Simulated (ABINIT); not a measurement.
System: HfC, space group Fm-3m (No. 225).

Input of the run:
```
# Datasets: one volume each
ndtset 7
getwfk -1
scalecart1 3*0.9795861087
scalecart2 3*0.9864848297
scalecart3 3*0.9932883884
scalecart4 3*1.0000000000
scalecart5 3*1.0066227096
scalecart6 3*1.0131594038
scalecart7 3*1.0196128224

# Pseudopotentials
pp_dirpath "./"
pseudos "Hf.upf, C.upf"

# Structure
acell 3*1.0
rprim
     0.0000000000     4.3936132398     4.3936132398
     4.3936132398     0.0000000000     4.3936132398
     4.3936132398     4.3936132398     0.0000000000
ntypat 2
znucl 72 6
natom 2
typat 1 2
xred
     0.5000000000     0.5000000000     0.5000000000
     0.0000000000     0.0000000000     0.0000000000

# Plane-wave basis
ecut 41.0

# k points
kptopt 1
ngkpt 10 10 10
nshiftk 1
shiftk 0.0 0.0 0.0

# Exchange and correlation
ixc -116133

# Bands and occupations
nband 12
occopt 3
tsmear 0.00183747

# SCF cycle
nstep 100
tolvrs 1.0e-10

# Output
iomode 3
prtwf 1
prtden 0
prteig 0
prtebands 0
```

Command:
```bash
abinit run.abi > log 2>&1
```

Calculation (ABINIT 10.8.3): plane-wave DFT, no spin polarisation; energies at scaled volumes of the given cell, shape and fractions fixed, counted from the fit's minimum, third-order Birch-Murnaghan fit. Level: PBEsol.

k mesh 10×10×10; occupations Fermi–Dirac; smearing width 0.05 eV; potentials PseudoDojo NC SR PBEsol v0.4.1 standard; wave cutoff 1116 eV.

Predict the energy and pressure against volume. The volume takes the values 11.81, 12.07, 12.32, 12.57, 12.82, 13.07, 13.32 Å³/atom.

A third-order Birch–Murnaghan fit gives V0 = 12.25 Å³/atom, B0 = 251 GPa and B′ = 4.0. The energy is 12.79 meV/atom at volume 11.81 Å³/atom and 64.18 meV/atom at 13.32 Å³/atom; the lowest computed point is at volume 12.32 Å³/atom (0.30 meV/atom). The pressure falls from 9.67 GPa at volume 11.81 Å³/atom to −17.90 GPa at 13.32 Å³/atom, and changes sign near 12.25 Å³/atom.

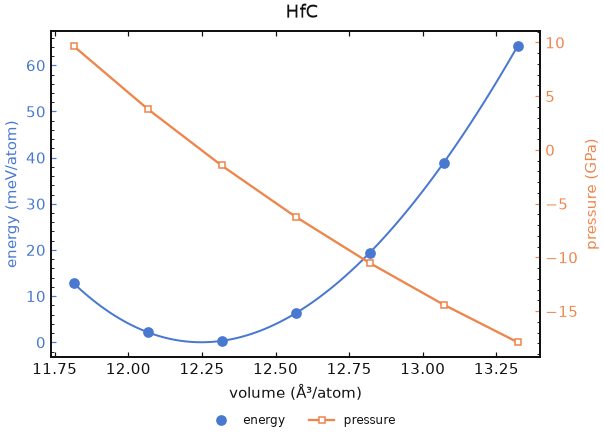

Limits of the calculation: pressures at fixed basis lie under the slope of the energies.

Run time: the PBEsol equation of state behind this (2 atoms in its input) needed 3.4 min of wall time on one thread of Arm Neoverse V2. The host was shared with other jobs.
